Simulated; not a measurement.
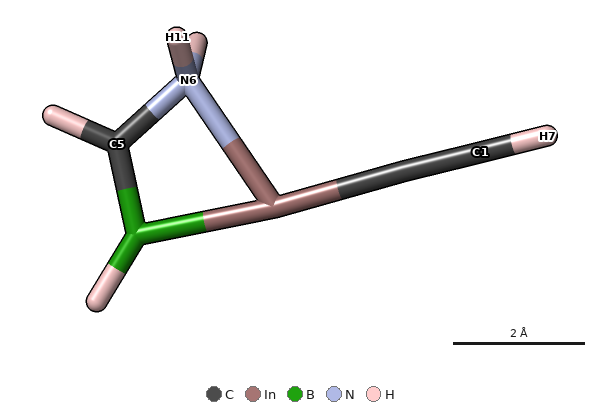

Figure 1. The starting structure (stick view, seen at a tilt; atoms are numbered from 1 in the order of the input). Sticks mark near contacts.

## Run report: C₃H₅BInN, molecular dynamics (part 1 of 3)

C₃H₅BInN, computed with RKS revPBE/def2-SVP.

The geometry comes from this level: PBE0-D4/def2-TZVP. Figures and captions count atoms from 1; the log counts them from 0 in places.

Input file:
```yaml
crystal:
  periodic: [false, false, false]
  atoms:
    - {symbol: C, position_ang: [0.535618, 1.369040, -3.405829]}
    - {symbol: C, position_ang: [0.077529, 1.042961, -2.333559]}
    - {symbol: In, position_ang: [-0.779260, 0.506355, -0.492999]}
    - {symbol: B, position_ang: [-1.531422, -0.132398, 1.465900]}
    - {symbol: C, position_ang: [-0.268700, -0.735156, 1.803313]}
    - {symbol: N, position_ang: [0.834313, -0.669542, 0.831674]}
    - {symbol: H, position_ang: [0.943560, 1.654175, -4.349396]}
    - {symbol: H, position_ang: [-2.585307, -0.009090, 1.999662]}
    - {symbol: H, position_ang: [-0.029375, -1.253540, 2.732681]}
    - {symbol: H, position_ang: [1.646066, -0.182760, 1.199840]}
    - {symbol: H, position_ang: [1.156987, -1.590035, 0.548705]}
basis:
  gaussian: {orbitals: def2-SVP}
hamiltonian: {xc: {name: revPBE}}
md: {timestep: 0.5 fs, n_steps: 50, ensemble: nvt_nose_hoover, temperature: 1500, initial_velocities: maxwell_boltzmann, seed: 523}
```

Command:
```bash
dft run in.yaml --threads 4 --pin off --events-out ev --progress --plain --max-ram 10444MiB
```

What the program printed:
```
Functional definition: revPBE
  name "revPBE"
  cite "Zhang & Yang, Phys. Rev. Lett. 80, 890 (1998) doi:10.1103/PhysRevLett.80.890"
  cite "Perdew, Burke & Ernzerhof, Phys. Rev. Lett. 77, 3865 (1996) doi:10.1103/PhysRevLett.77.3865"
  parameter kappa = 1.245
  parameter beta = 0.06672455060314922
  exchange = pbe_x(kappa = kappa, mu = beta*pi^2/3)
  correlation = pbe_c(beta = beta)
1406 factors; their error is unknown
mean field evaluation 1: about -10507.4071 eV, gradient 7.9e1 eV
mean field evaluation 2: about -10421.5443 eV, gradient 1.7e2 eV
mean field evaluation 4: about -10523.7103 eV, gradient 2.5e1 eV
mean field evaluation 8: about -10525.5030 eV, gradient 8.3e-1 eV
mean field evaluation 16: about -10525.4564 eV, gradient 3.2e-3 eV
mean field -10525.45639245 eV, -386.8033880119 hartree, gradient 2.6e-5 eV, S^2 0.000000; 0 other end points of the search recorded, 0 dependent functions left out
the calculation of the forces begins
reference -10525.45645080 eV, -386.8033901562 hartree; 28, 28 occupied and 93, 93 virtual orbitals, 1406 factors
md step     0: t =     0.00 fs  T =  1500.0 K  F+E_penalty+E_count = -10525.45639245 eV  E_kin = 1.745010 eV  conserved = -10523.71138246 eV  (31 SCF iters)
these checks for a lower state are left out or cut short: starts, cluster_reference, orbital_swaps, neighbouring_geometries, increment
1406 factors; their error is unknown
mean field -10525.38050000 eV, -386.8005990158 hartree, gradient 2.6e-5 eV, S^2 0.000000; 0 other end points of the search recorded, 0 dependent functions left out
the calculation of the forces begins
reference -10525.38055865 eV, -386.8006011714 hartree; 28, 28 occupied and 93, 93 virtual orbitals, 1406 factors
md step     1: t =     0.50 fs  T =  1434.9 K  F+E_penalty+E_count = -10525.38050000 eV  E_kin = 1.669312 eV  conserved = -10523.71118869 eV  (33 SCF iters)
[... from here on the SCF iterations and repeated set-up lines of each step are left out, up to the last step ...]
md step     2: t =     1.00 fs  T =  1282.0 K  F+E_penalty+E_count = -10525.19940232 eV  E_kin = 1.491383 eV  conserved = -10523.70802407 eV  (33 SCF iters)
md step     3: t =     1.50 fs  T =  1086.6 K  F+E_penalty+E_count = -10524.96678417 eV  E_kin = 1.264047 eV  conserved = -10523.70275595 eV  (33 SCF iters)
md step     4: t =     2.00 fs  T =   918.1 K  F+E_penalty+E_count = -10524.76599695 eV  E_kin = 1.068022 eV  conserved = -10523.69802150 eV  (33 SCF iters)
md step     5: t =     2.50 fs  T =   836.5 K  F+E_penalty+E_count = -10524.66980473 eV  E_kin = 0.973111 eV  conserved = -10523.69678390 eV  (34 SCF iters)
md step     6: t =     3.00 fs  T =   857.9 K  F+E_penalty+E_count = -10524.69746613 eV  E_kin = 0.997991 eV  conserved = -10523.69962824 eV  (33 SCF iters)
md step     7: t =     3.50 fs  T =   947.6 K  F+E_penalty+E_count = -10524.80626958 eV  E_kin = 1.102336 eV  conserved = -10523.70417771 eV  (34 SCF iters)
md step     8: t =     4.00 fs  T =  1046.9 K  F+E_penalty+E_count = -10524.92513125 eV  E_kin = 1.217897 eV  conserved = -10523.70759911 eV  (33 SCF iters)
md step     9: t =     4.50 fs  T =  1107.3 K  F+E_penalty+E_count = -10524.99647154 eV  E_kin = 1.288186 eV  conserved = -10523.70880002 eV  (33 SCF iters)
md step    10: t =     5.00 fs  T =  1106.6 K  F+E_penalty+E_count = -10524.99489946 eV  E_kin = 1.287325 eV  conserved = -10523.70826009 eV  (33 SCF iters)
md step    11: t =     5.50 fs  T =  1045.8 K  F+E_penalty+E_count = -10524.92256875 eV  E_kin = 1.216565 eV  conserved = -10523.70687214 eV  (34 SCF iters)
md step    12: t =     6.00 fs  T =   939.4 K  F+E_penalty+E_count = -10524.79694787 eV  E_kin = 1.092808 eV  conserved = -10523.70519514 eV  (34 SCF iters)
md step    13: t =     6.50 fs  T =   808.1 K  F+E_penalty+E_count = -10524.64225064 eV  E_kin = 0.940103 eV  conserved = -10523.70338557 eV  (34 SCF iters)
md step    14: t =     7.00 fs  T =   675.8 K  F+E_penalty+E_count = -10524.48625306 eV  E_kin = 0.786179 eV  conserved = -10523.70148774 eV  (33 SCF iters)
md step    15: t =     7.50 fs  T =   567.7 K  F+E_penalty+E_count = -10524.35862451 eV  E_kin = 0.660455 eV  conserved = -10523.69974941 eV  (33 SCF iters)
md step    16: t =     8.00 fs  T =   506.7 K  F+E_penalty+E_count = -10524.28641643 eV  E_kin = 0.589480 eV  conserved = -10523.69868013 eV  (35 SCF iters)
md step    17: t =     8.50 fs  T =   506.5 K  F+E_penalty+E_count = -10524.28607995 eV  E_kin = 0.589249 eV  conserved = -10523.69874866 eV  (35 SCF iters)
md step    18: t =     9.00 fs  T =   566.1 K  F+E_penalty+E_count = -10524.35647537 eV  E_kin = 0.658618 eV  conserved = -10523.69997925 eV  (33 SCF iters)
md step    19: t =     9.50 fs  T =   669.7 K  F+E_penalty+E_count = -10524.47854766 eV  E_kin = 0.779036 eV  conserved = -10523.70189252 eV  (35 SCF iters)
md step    20: t =    10.00 fs  T =   792.0 K  F+E_penalty+E_count = -10524.62252804 eV  E_kin = 0.921401 eV  conserved = -10523.70383764 eV  (34 SCF iters)
md step    21: t =    10.50 fs  T =   907.5 K  F+E_penalty+E_count = -10524.75797713 eV  E_kin = 1.055759 eV  conserved = -10523.70533434 eV  (35 SCF iters)
md step    22: t =    11.00 fs  T =   996.3 K  F+E_penalty+E_count = -10524.86161021 eV  E_kin = 1.159058 eV  conserved = -10523.70614625 eV  (35 SCF iters)
md step    23: t =    11.50 fs  T =  1048.1 K  F+E_penalty+E_count = -10524.92142887 eV  E_kin = 1.219352 eV  conserved = -10523.70620369 eV  (35 SCF iters)
md step    24: t =    12.00 fs  T =  1063.3 K  F+E_penalty+E_count = -10524.93790286 eV  E_kin = 1.236975 eV  conserved = -10523.70562379 eV  (35 SCF iters)
md step    25: t =    12.50 fs  T =  1050.7 K  F+E_penalty+E_count = -10524.92187986 eV  E_kin = 1.222332 eV  conserved = -10523.70483129 eV  (35 SCF iters)
md step    26: t =    13.00 fs  T =  1022.4 K  F+E_penalty+E_count = -10524.88793646 eV  E_kin = 1.189379 eV  conserved = -10523.70443660 eV  (35 SCF iters)
md step    27: t =    13.50 fs  T =   986.3 K  F+E_penalty+E_count = -10524.84554568 eV  E_kin = 1.147395 eV  conserved = -10523.70462560 eV  (34 SCF iters)
md step    28: t =    14.00 fs  T =   944.6 K  F+E_penalty+E_count = -10524.79655821 eV  E_kin = 1.098916 eV  conserved = -10523.70470991 eV  (33 SCF iters)
md step    29: t =    14.50 fs  T =   901.1 K  F+E_penalty+E_count = -10524.74445606 eV  E_kin = 1.048301 eV  conserved = -10523.70380896 eV  (35 SCF iters)
md step    30: t =    15.00 fs  T =   869.4 K  F+E_penalty+E_count = -10524.70538384 eV  E_kin = 1.011367 eV  conserved = -10523.70225432 eV  (35 SCF iters)
md step    31: t =    15.50 fs  T =   867.7 K  F+E_penalty+E_count = -10524.70230822 eV  E_kin = 1.009426 eV  conserved = -10523.70171311 eV  (34 SCF iters)
md step    32: t =    16.00 fs  T =   901.1 K  F+E_penalty+E_count = -10524.74199107 eV  E_kin = 1.048267 eV  conserved = -10523.70318280 eV  (34 SCF iters)
md step    33: t =    16.50 fs  T =   951.1 K  F+E_penalty+E_count = -10524.80185591 eV  E_kin = 1.106475 eV  conserved = -10523.70551824 eV  (33 SCF iters)
md step    34: t =    17.00 fs  T =   988.6 K  F+E_penalty+E_count = -10524.84599516 eV  E_kin = 1.150096 eV  conserved = -10523.70676821 eV  (33 SCF iters)
md step    35: t =    17.50 fs  T =   995.5 K  F+E_penalty+E_count = -10524.85271876 eV  E_kin = 1.158086 eV  conserved = -10523.70627017 eV  (33 SCF iters)
md step    36: t =    18.00 fs  T =   973.5 K  F+E_penalty+E_count = -10524.82500877 eV  E_kin = 1.132556 eV  conserved = -10523.70487374 eV  (33 SCF iters)
md step    37: t =    18.50 fs  T =   936.0 K  F+E_penalty+E_count = -10524.77946354 eV  E_kin = 1.088927 eV  conserved = -10523.70373756 eV  (33 SCF iters)
md step    38: t =    19.00 fs  T =   894.5 K  F+E_penalty+E_count = -10524.72993723 eV  E_kin = 1.040574 eV  conserved = -10523.70333163 eV  (32 SCF iters)
md step    39: t =    19.50 fs  T =   852.4 K  F+E_penalty+E_count = -10524.68032904 eV  E_kin = 0.991645 eV  conserved = -10523.70340686 eV  (34 SCF iters)
md step    40: t =    20.00 fs  T =   807.7 K  F+E_penalty+E_count = -10524.62774386 eV  E_kin = 0.939675 eV  conserved = -10523.70353047 eV  (34 SCF iters)
md step    41: t =    20.50 fs  T =   757.7 K  F+E_penalty+E_count = -10524.56875945 eV  E_kin = 0.881443 eV  conserved = -10523.70349504 eV  (34 SCF iters)
md step    42: t =    21.00 fs  T =   701.7 K  F+E_penalty+E_count = -10524.50277019 eV  E_kin = 0.816304 eV  conserved = -10523.70333653 eV  (34 SCF iters)
md step    43: t =    21.50 fs  T =   641.4 K  F+E_penalty+E_count = -10524.43181076 eV  E_kin = 0.746205 eV  conserved = -10523.70313241 eV  (34 SCF iters)
md step    44: t =    22.00 fs  T =   580.2 K  F+E_penalty+E_count = -10524.35961235 eV  E_kin = 0.674939 eV  conserved = -10523.70281946 eV  (34 SCF iters)
md step    45: t =    22.50 fs  T =   523.5 K  F+E_penalty+E_count = -10524.29248387 eV  E_kin = 0.609028 eV  conserved = -10523.70218035 eV  (33 SCF iters)
md step    46: t =    23.00 fs  T =   481.7 K  F+E_penalty+E_count = -10524.24213665 eV  E_kin = 0.560344 eV  conserved = -10523.70106439 eV  (33 SCF iters)
md step    47: t =    23.50 fs  T =   470.3 K  F+E_penalty+E_count = -10524.22708815 eV  E_kin = 0.547117 eV  conserved = -10523.69978036 eV  (33 SCF iters)
md step    48: t =    24.00 fs  T =   505.8 K  F+E_penalty+E_count = -10524.26724061 eV  E_kin = 0.588381 eV  conserved = -10523.69924034 eV  (33 SCF iters)
md step    49: t =    24.50 fs  T =   593.9 K  F+E_penalty+E_count = -10524.37027590 eV  E_kin = 0.690943 eV  conserved = -10523.70037984 eV  (34 SCF iters)
these checks for a lower state are left out or cut short: starts, cluster_reference, orbital_swaps, neighbouring_geometries, increment
1406 factors; their error is unknown
mean field evaluation 416: about -10524.5185 eV, gradient 2.6e-5 eV
mean field -10524.51849122 eV, -386.7689207775 hartree, gradient 2.6e-5 eV, S^2 0.000000; 0 other end points of the search recorded, 0 dependent functions left out
the calculation of the forces begins
reference -10524.51854924 eV, -386.7689229099 hartree; 28, 28 occupied and 93, 93 virtual orbitals, 1406 factors
1406 factors; their error is unknown
mean field -10524.51849122 eV, -386.7689207775 hartree, gradient 3.0e-5 eV, S^2 0.000000; 1 other end points of the search recorded, 0 dependent functions left out
the calculation of the forces begins
reference -10524.51854924 eV, -386.7689229099 hartree; 28, 28 occupied and 93, 93 virtual orbitals, 1406 factors
md step    50: t =    25.00 fs  T =   719.6 K  F+E_penalty+E_count = -10524.51849122 eV  E_kin = 0.837133 eV  conserved = -10523.70322441 eV  (33 SCF iters)
```

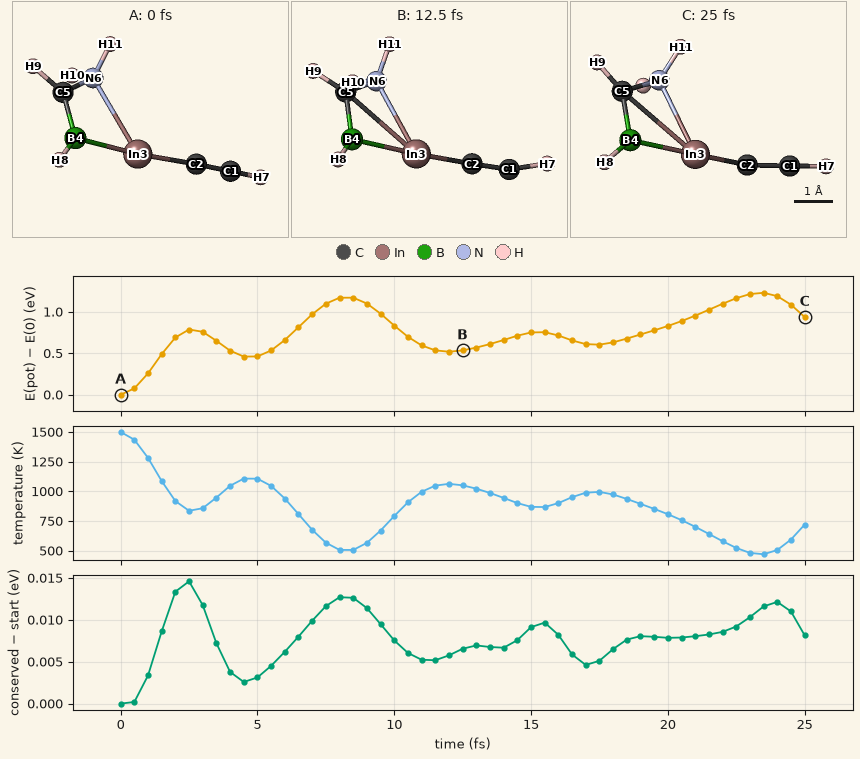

Figure 2. Frames of the molecular dynamics (ball-and-stick, seen at a tilt) above the curves, on which the letters mark them. The trajectory kept here has 51 frames over 25 fs. The temperature starts at 1500 K, ranges from 470 to 1500 K and averages 805 K over the second half. The potential energy ends 0.938 eV above its first value. The conserved quantity stays within 0.015 eV. After an unweighted best fit of the last frame on the first, the root-mean-square displacement is 0.27 Å.

```
Total energy: -10524.51854924 eV, -386.7689229099 hartree
Atom 0 at     0.695374     1.261350    -3.449420 Å, force    -0.270174    -0.039577     1.223580 eV/Å
Atom 1 at     0.337151     1.224078    -2.229359 Å, force    -0.051718    -0.301236    -2.078565 eV/Å
Atom 2 at    -0.840323     0.480632    -0.465916 Å, force     0.479068     0.986813    -1.141407 eV/Å
Atom 3 at    -1.559531    -0.051088     1.548861 Å, force     0.329119    -0.717521     1.526158 eV/Å
Atom 4 at    -0.218799    -0.733114     1.774296 Å, force    -0.665934     2.311582    -4.028774 eV/Å
Atom 5 at     0.918134    -0.597482     0.577738 Å, force    -0.856788    -0.097203     1.064149 eV/Å
Atom 6 at     1.065829     1.313970    -4.511369 Å, force    -0.403041     0.006169     1.318206 eV/Å
Atom 7 at    -2.603031     0.144868     2.342923 Å, force     1.512992    -0.358987    -1.378221 eV/Å
Atom 8 at     0.136958    -1.287843     2.562576 Å, force     1.128322    -1.544254     2.551186 eV/Å
Atom 9 at     1.709053     0.081690     0.753818 Å, force    -0.761992    -0.873517     0.227814 eV/Å
Atom 10 at     1.323574    -1.476453     0.161163 Å, force    -0.439854     0.627731     0.715876 eV/Å
Dipole moment:     0.423211    -0.260537    -0.205673 e Å
```

Trajectory as extended XYZ (Å, eV, eV/Å), 41 of the 51 frames kept, from step=0 to step=50:
```
11
Properties=species:S:1:pos:R:3:forces:R:3 step=0 time_fs=0.0 energy=-10525.45639 temperature=1500.0
C     0.5356    1.3690   -3.4058    0.7159   0.5135  -1.6841
C     0.0775    1.0430   -2.3336   -0.7241  -0.5257   1.7176
In   -0.7793    0.5064   -0.4930   -0.3991   0.1428   0.0020
B    -1.5314   -0.1324    1.4659   -0.4425   0.2375  -0.1748
C    -0.2687   -0.7352    1.8033    0.3416  -0.1405   0.0443
N     0.8343   -0.6695    0.8317   -0.2838   0.1656  -0.1453
H     0.9436    1.6542   -4.3494    0.2491   0.1747  -0.5767
H    -2.5853   -0.0091    1.9997   -0.4986   0.0688   0.2305
H    -0.0294   -1.2535    2.7327    0.1268  -0.3060   0.5596
H     1.6461   -0.1828    1.1998    0.6135   0.2835   0.2206
H     1.1570   -1.5900    0.5487    0.3011  -0.6143  -0.1937
11
Properties=species:S:1:pos:R:3:forces:R:3 step=1 time_fs=0.5 energy=-10525.38050 temperature=1434.9
C     0.5385    1.3691   -3.4061    0.9107   0.5869  -2.1527
C     0.0823    1.0452   -2.3289   -0.5979  -0.4161   1.4450
In   -0.7802    0.5055   -0.4920   -0.4470   0.1729  -0.0287
B    -1.5313   -0.1293    1.4706    0.8648   0.0191  -0.7945
C    -0.2629   -0.7365    1.7951   -0.3369   0.4437  -0.6032
N     0.8275   -0.6665    0.8268    0.5470   0.3173  -0.0095
H     0.9539    1.6358   -4.3749   -0.0610  -0.0061   0.1461
H    -2.5481   -0.0170    1.9762   -1.6790   0.2119   0.8386
H    -0.0368   -1.2247    2.7129    0.4049  -0.8116   1.4166
H     1.6488   -0.1717    1.2094    0.1051  -0.0517  -0.0754
H     1.1583   -1.5916    0.5553    0.2893  -0.4663  -0.1821
11
Properties=species:S:1:pos:R:3:forces:R:3 step=2 time_fs=1.0 energy=-10525.19940 temperature=1282.0
C     0.5416    1.3692   -3.4067    1.0365   0.5903  -2.4652
C     0.0869    1.0474   -2.3239   -0.4414  -0.2881   1.0966
In   -0.7812    0.5046   -0.4910   -0.4972   0.2027  -0.0591
B    -1.5310   -0.1262    1.4752    2.3034  -0.1982  -1.4684
C    -0.2573   -0.7378    1.7867   -0.9980   0.9740  -1.2132
N     0.8208   -0.6634    0.8218    1.3438   0.3748   0.0874
H     0.9641    1.6175   -4.4001   -0.3310  -0.1338   0.7857
H    -2.5150   -0.0244    1.9548   -2.9956   0.3541   1.4944
H    -0.0433   -1.1978    2.6964    0.6633  -1.2647   2.2509
H     1.6519   -0.1607    1.2188   -0.3384  -0.3483  -0.3500
H     1.1604   -1.5943    0.5615    0.2546  -0.2629  -0.1590
```

The run behind this (11 atoms in its input) took 62 s of wall time on 4 threads of Arm Neoverse V2. The host was shared, and the program was a development build.
